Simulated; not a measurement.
# NbPO₅: crystal structure

NbPO₅ (space group Pna2₁, No. 33), with a = 11.421 Å, b = 6.776 Å and c = 5.413 Å. This is the relaxed structure, by PBE.

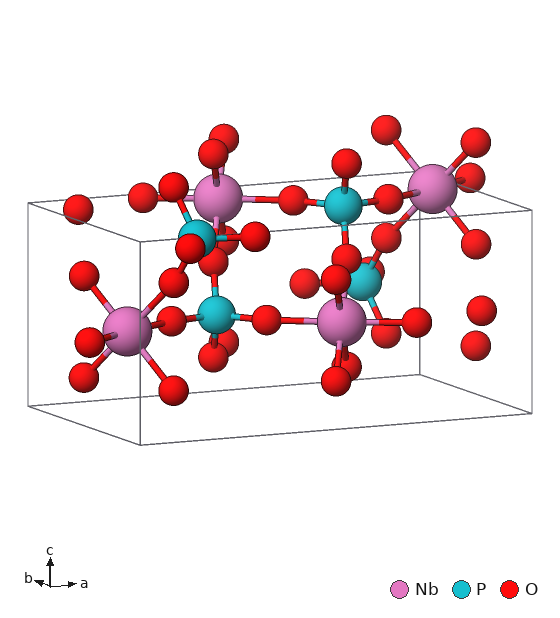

The frame is the conventional cell. Atoms beyond the cell are drawn where they complete the neighbours of those inside.

Each Nb has six O neighbours, 1.90–2.05 Å away, at the corners of a distorted octahedron. Each P has four O neighbours, 1.53–1.55 Å away, at the corners of a tetrahedron. The NbO₆ octahedra share corners with one another. No two PO₄ tetrahedra have an atom in common. Taken together, the bonds run through the whole crystal in three dimensions.

The conventional cell holds 4 formula units in 418.9 Å³, which makes a density of 3.23 g/cm³. The run says nothing on whether this crystal structure is the stable one.

Measured cost: 5.6 min on 4 threads of Arm Neoverse V1, shared host (cell relaxation, PBE, NbPO5, 28 atoms, k-mesh 3×4×5, cutoff 420 eV).
